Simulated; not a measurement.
## Run report: SiH$_{2}$Br (charge +1), single-point calculation

SiH$_{2}$Br, charge +1, computed with RKS B3LYP-D4/def2-TZVPP.

The geometry is a minimum found at another level. The geometry comes from this level: PBE0-D4/def2-TZVP.

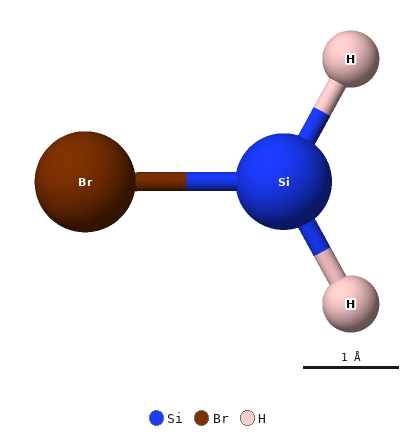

The structure (ball-and-stick view, seen on its broad side).

## Input
```yaml
crystal:
  periodic: [false, false, false]
  atoms:
    - {symbol: Si, position_ang: [-0.152727, 0.027965, -0.068311]}
    - {symbol: Br, position_ang: [1.736216, -0.316278, 0.778958]}
    - {symbol: H, position_ang: [-1.273566, -0.844513, 0.317179]}
    - {symbol: H, position_ang: [-0.309923, 1.132826, -1.027826]}
basis:
  gaussian: {orbitals: def2-TZVPP}
total_charge: 1
hamiltonian: {xc: {name: B3LYP}, dispersion: d4}
```

Machine: 2 threads of Intel Xeon, 15 GiB of memory available, shared host.

Launch command:
```bash
dft run in.yaml --threads 2 --pin off --events-out ev --progress --plain --max-ram 4352MiB
```

## Log
```
Functional definition: B3LYP
  name "B3LYP"
  cite "Stephens, Devlin, Chabalowski & Frisch, J. Phys. Chem. 98, 11623 (1994) doi:10.1021/j100096a001"
  cite "Becke, Phys. Rev. A 38, 3098 (1988) doi:10.1103/PhysRevA.38.3098"
  cite "Lee, Yang & Parr, Phys. Rev. B 37, 785 (1988) doi:10.1103/PhysRevB.37.785"
  cite "Vosko, Wilk & Nusair, Can. J. Phys. 58, 1200 (1980) doi:10.1139/p80-159"
  parameter a0 = 0.2
  parameter ax = 0.72
  parameter ac = 0.81
  exchange = (1 - a0 - ax)*slater_x + ax*b88_x + a0*exact_x
  correlation = (1 - ac)*vwn_rpa_c + ac*lyp_c
822 factors; their error is unknown
mean field evaluation 1: about -77948.3408 eV, gradient 2.2e1 eV
mean field evaluation 2: about -77947.8446 eV, gradient 2.9e1 eV
mean field evaluation 4: about -77949.6630 eV, gradient 1.9e0 eV
mean field evaluation 8: about -77949.6723 eV, gradient 2.9e-2 eV
mean field -77950.02375275 eV, -2864.6105364897 hartree, gradient 7.1e-5 eV, S^2 0.000000; 0 other end points of the search recorded, 0 dependent functions left out
reference -77950.02396597 eV, -2864.6105443255 hartree; 25, 25 occupied and 93, 93 virtual orbitals, 822 factors
Total energy: -77950.12474799 eV, -2864.6142479964 hartree
```

## Summary

- outcome: converged
- total energy: −77950.1247 eV
- mean-field energy: −77950.0240 eV
- dispersion energy: −0.1008 eV
- SCF solution under orbital rotations: stable
- wall time: 0.8 s (CPU time 1.4 s)
- peak memory: 0.21 GiB
